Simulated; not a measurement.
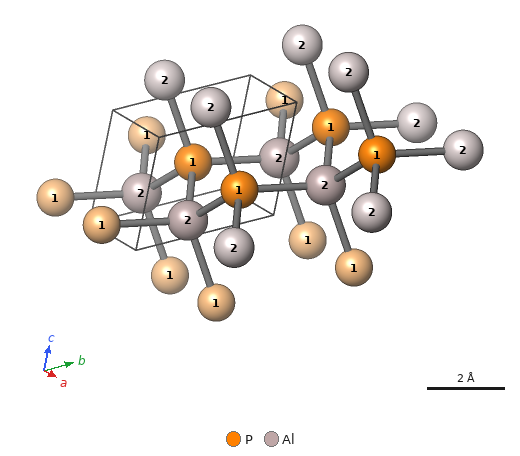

*The structure as given in the input (ball-and-stick view of the reduced cell, repeated 2 × 2 × 1, seen slightly off an axis; neighbours outside the cell are drawn fainter; atoms are numbered from 1 in the order of the input). An atom can appear more than once, as a periodic image.*

**AlP: single-point calculation**

- system: AlP (R3m, 2 atoms in the cell)
- method: DFT PBE, scalar-relativistic, plane waves, PAW, no spin polarisation

The structure derives from an entry of the Crystallography Open Database. It belongs to a series of runs on one base structure; here: band edges of the strained film's bulk. Figures and captions count atoms from 1; the log counts them from 0 in places.

Input file:
```yaml
crystal:
  lattice:
    - [3.8677060666, -4.7e-09, 0.0002518631]
    - [-1.9338530374, 3.3495317152, 0.0]
    - [1.9340617533, 1.1166310739, 3.1917517206]
  atoms:
    - { symbol: P, position: [-0.0010785945, 0.4994607028, 0.501603744] }
    - { symbol: Al, position: [0.5010785945, 0.2505392972, 0.248396256] }
basis:
  ecutwfc: 420
kpoints:
  mp_grid: { grid: [9, 9, 8] }
  band_path: { path: [VBM, CBM], npoints: 2 }
hamiltonian:
  xc: pbe
scf:
  occupations: { method: gaussian, width: 0.02 }
output:
  forces: true
  stress: true
  eigenvalues: true
```

Run as:
```bash
dft run input.yaml --threads 1 --pin off --max-ram 2560MiB --backend cpu --events-out ev --progress --plain --runs-dir out
```

The program's output:
```
Engine: dft, x86_64-unknown-linux-gnu
Pseudopotentials: kind: paw
Pseudopotential: P, paw, valence charge 5, recommended cutoff 420 eV (normal), P.paw
Pseudopotential: Al, paw, valence charge 3, recommended cutoff 420 eV (normal), Al.paw
Functional definition: PBE
  parameter kappa = 0.804
  parameter beta = 0.06672455060314922
  exchange = pbe_x(kappa = kappa, mu = beta*pi^2/3)
  correlation = pbe_c(beta = beta)
Crystal: 2 atoms, lattice volume = 41.347 Å³
Basis set: ecut = 420 eV, 845 PW (Γ), exchange–correlation on 54×54×54 points (8 copies of the dense FFT grid, shifted against one another)
Bands: 8, of which v1, the nominal top of the filled ones, is band 4 counted from 1 (3 counted from 0)
Symmetry: 2 space group operations
Space group: Cm (ITA 8), of the structure as read, at distance tolerance 3.5e-5 Å
k-points: 185 of 648 (time reversal used)
Non-local potential: P, projectors of the file, l = 0: 2, l = 1: 2, l = 2: 2
Non-local potential: Al, projectors of the file, l = 0: 2, l = 1: 2, l = 2: 1
PAW form: soft (Blöchl's): semilocal exchange-correlation on the pseudo side does not see the compensation charge
PAW one-centre angular grid: P, 110 points (default); XC on 64 Gauss nodes
PAW one-centre angular grid: Al, 110 points (default); XC on 64 Gauss nodes
Initial density: superposition of atomic densities (neutral atoms: chi_scale 0, normalization atom), corrected by the library's trained network
Initial wavefunctions: pseudopotential atomic-orbital guess
Functional: x = pbe(κ = 0.804, μ = 0.2195149727645171), c = pbe(β = 0.06672455060314922)
SCF iter   1: F=—  HF=-1294.441753 eV  |F-HF|=—  |Δ(HF+E_count)|=         —  Δρ=1.32e-3  dr2=1.21e-3  ethr=1.77e-3  ⟨swp⟩=6.4  Hψ=14253  notcnv=0
preconditioner: auto → none  [insulator: Δε(μ)=1.639 eV  Ē_g=9.892 eV  σ=0.020 eV  W_gap=1.00  n_scr=8 (ndim 8)  ℏωp=16.3 eV  f_vac=0.000  D(μ)=0.00/eV (n_scr^D=0)  ε∞_Penn≈3.7]
SCF iter   2: F=—  HF=-1294.441498 eV  |F-HF|=—  |Δ(HF+E_count)|=   2.55e-4  Δρ=3.90e-4  dr2=5.11e-5  ethr=1.51e-5  ⟨swp⟩=2.2  Hψ=4264  notcnv=0
SCF iter   3: F=—  HF=-1294.441606 eV  |F-HF|=—  |Δ(HF+E_count)|=   1.09e-4  Δρ=1.64e-4  dr2=7.43e-6  ethr=6.39e-7  ⟨swp⟩=2.2  Hψ=2157  notcnv=0
SCF iter   4: F=—  HF=-1294.441617 eV  |F-HF|=—  |Δ(HF+E_count)|=   1.11e-5  Δρ=1.61e-5  dr2=1.80e-7  ethr=9.29e-8  ⟨swp⟩=2.6  Hψ=2285  notcnv=0
iter 5 did not close the SCF: its close was put off for the readings that it lacked (scf_convergence_deferred on its scf_iter line)
SCF iter   5: F=-1294.441617 eV  HF=-1294.441617 eV  |F-HF|=1.76e-8  |Δ(HF+E_count)|=   4.55e-8  Δρ=6.27e-6  dr2=2.49e-8  ethr=2.25e-9  ⟨swp⟩=2.1  Hψ=2278  notcnv=0
SCF iter   6: F=-1294.441617 eV  HF=-1294.441617 eV  |F-HF|=2.27e-10  |Δ(HF+E_count)|=   7.33e-9  Δρ=1.02e-6  dr2=5.10e-10  ethr=3.11e-10  ⟨swp⟩=3.9  Hψ=8663  notcnv=0
SCF 1 converged in 6 iterations: F = -1294.441617 eV  dr2 = 5.10e-10
  greatest PAW one-centre occupation: 0.780 electrons in one spin orbital (limit 2), on the P atom at site 0 (counted from 0), in its partial waves of l = 0
NSCF: frozen V_eff on 68 k-points
NSCF: frozen V_eff on 68 k-points
NSCF: frozen V_eff on 68 k-points
NSCF: frozen V_eff on 68 k-points
NSCF: frozen V_eff on 68 k-points
NSCF: frozen V_eff on 2 k-points
NSCF: frozen V_eff on 17 k-points
NSCF: frozen V_eff on 41 k-points
NSCF: frozen V_eff on 24 k-points
NSCF: frozen V_eff on 20 k-points
NSCF: frozen V_eff on 41 k-points
NSCF: frozen V_eff on 7 k-points
NSCF: frozen V_eff on 3 k-points
NSCF: frozen V_eff on 24 k-points
NSCF: frozen V_eff on 7 k-points
NSCF: frozen V_eff on 3 k-points
NSCF: frozen V_eff on 24 k-points
NSCF: frozen V_eff on 7 k-points
NSCF: frozen V_eff on 3 k-points
NSCF: frozen V_eff on 10 k-points
NSCF: frozen V_eff on 4 k-points
NSCF: frozen V_eff on 1 k-points
NSCF: frozen V_eff on 3 k-points
SCF converged after 6 iterations
Free energy (F): -1294.441617 eV
Harris-Foulkes:  -1294.441617 eV  (|F-HF|=2.27e-10)
Internal energy: -1294.441617 eV  (E = F + TS)
E sigma→0 (E₀):  -1294.441617 eV
Fermi energy:    5.749787 eV
--- Per-component energies (eV) ---
  E_band       = 3.922135
  E_kinetic    = 93.426862
  E_local      = -83.377155  (includes V_loc(G=0)·N_el)
  E_nonlocal   = 44.521310
  E_hartree    = 25.273830
  E_xc         = -101.387766
  E_vxc        = -89.864058  (∫ρ·V_xc dr)
  E_paw        = -1036.872991  (= ΣΔE_a)
  E_vpaw       = -11.332334  (= ΣTr[D̂ρ^β])
  E_aug_tail   = 0.000001  (compensation charges beyond the density's cutoff)
  E_ewald      = -236.025709
  E_smearing   = -0.000000  (= −TS)
  E_closure    = 0.000000  (closes the sum)
  Σ components = -1294.441617   (vs F -1294.441617, Δ=0.00e0)
--- Forces (eV/Å), atoms counted from 1 ---
  atom   1  P     -0.00004811    -0.00002778    -0.00388814
  atom   2  Al     0.00004839     0.00002794     0.00388690
  max |Σ_I F_I| component: 1.23e-6 eV/Å
--- Stress (GPa, compression-positive) ---
        1.279870      -0.001967       0.000072
       -0.001967       1.282141       0.000041
        0.000056       0.000032       0.002423
  P = ⅓ Tr σ = 0.8548 GPa (8.548 kbar)
--- Band table (eV; the first three rows and the last of 185) ---
  k-point 0: bands = ["-6.5169", "4.8329", "4.9219", "4.9221", "8.0542", "9.3580", "9.4761", "9.4770"]
  k-point 1: bands = ["-6.3508", "3.6119", "4.7816", "4.7816", "8.5824", "9.7464", "9.7473", "9.8069"]
  k-point 2: bands = ["-5.8846", "1.6951", "4.5004", "4.5006", "8.2364", "10.0511", "10.0513", "11.6603"]
  k-point 184: bands = ["-4.8002", "-0.4736", "3.5683", "3.9659", "8.1277", "9.4552", "10.0572", "13.3402"]
```

Summary:

```json
{"quantity": "outcome", "value": "converged"}
{"quantity": "space group (tolerance 0.01 Å)", "value": "R3m (160)"}
{"quantity": "electrons treated", "value": "8"}
{"quantity": "free energy", "value": "−1294.4416 eV"}
{"quantity": "Fermi energy", "value": "5.750 eV"}
{"quantity": "gap on the k-point mesh", "value": "1.66 eV"}
{"quantity": "gap on the band path", "value": "1.58 eV"}
{"quantity": "pressure", "value": "0.85 GPa"}
{"quantity": "largest force (length of the vector)", "value": "0.004 eV/Å"}
{"quantity": "hardware", "value": "1 thread of AMD EPYC (Zen 3), 32 GiB of memory available, shared host"}
{"quantity": "wall time", "value": "16 s"}
{"quantity": "peak memory", "value": "0.43 GiB"}
```
